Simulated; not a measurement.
# Bands of HfS₂ along high-symmetry lines by LDA, PBEsol and PBE

HfS₂ (space group P3̄m1, No. 164); a = 3.640 Å and c = 6.056 Å. The same cell and path were run with LDA, PBEsol and PBE. Each set has its zero at its own valence-band top.

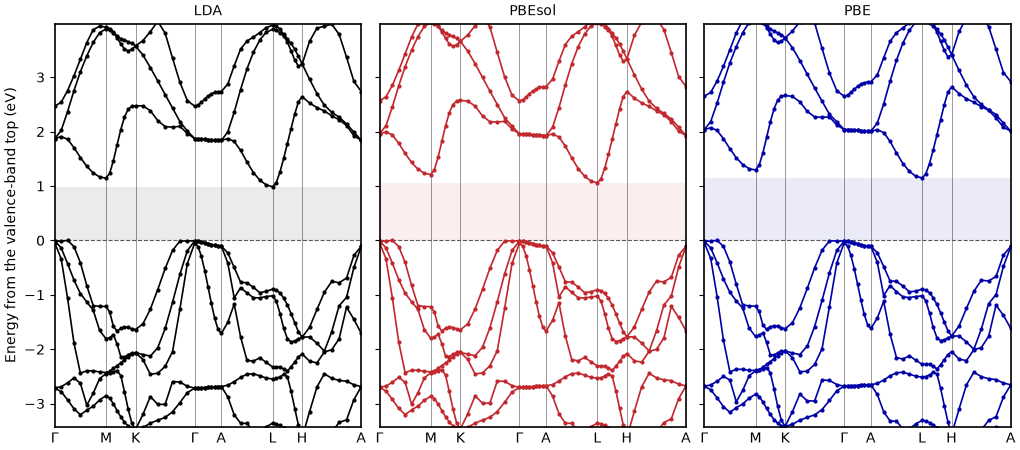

| functional | gap on the path (eV) | smallest vertical gap (eV) | valence top | conduction bottom |
| --- | --- | --- | --- | --- |
| LDA | 0.99 | 1.82 | between Γ and M (about 25 % of the way from Γ) | L |
| PBEsol | 1.06 | 1.90 | between Γ and M (about 25 % of the way from Γ) | L |
| PBE | 1.15 | 1.98 | between Γ and M (about 25 % of the way from Γ) | L |

PBE gives the widest gap on this path, 1.15 eV, and LDA the narrowest, 0.99 eV: 0.16 eV apart. Both band edges stay at the same points. Spin–orbit coupling is left out; with Hf in the crystal it would split and shift some of these bands, gaps included.

Unless a measurement is named, the values are calculated.

What the underlying runs cost (HfS2, 3 atoms, k-mesh 9×9×6, cutoff 420 eV), all on 4 threads of Arm Neoverse V2, shared host:

| run | level | dense mesh | wall time |
| --- | --- | --- | --- |
| relaxation of atoms | PBE | – | 4.9 s |
| SCF, dense-mesh levels and bands, from a saved state | PBE | 18×18×10 | 6.7 s |
| SCF | LDA | – | 1.8 s |
| SCF, dense-mesh levels and bands, from a saved state | LDA | 18×18×8 | 5.3 s |
| SCF | PBEsol | – | 1.6 s |
| SCF, dense-mesh levels and bands, from a saved state | PBEsol | 18×18×8 | 5.5 s |
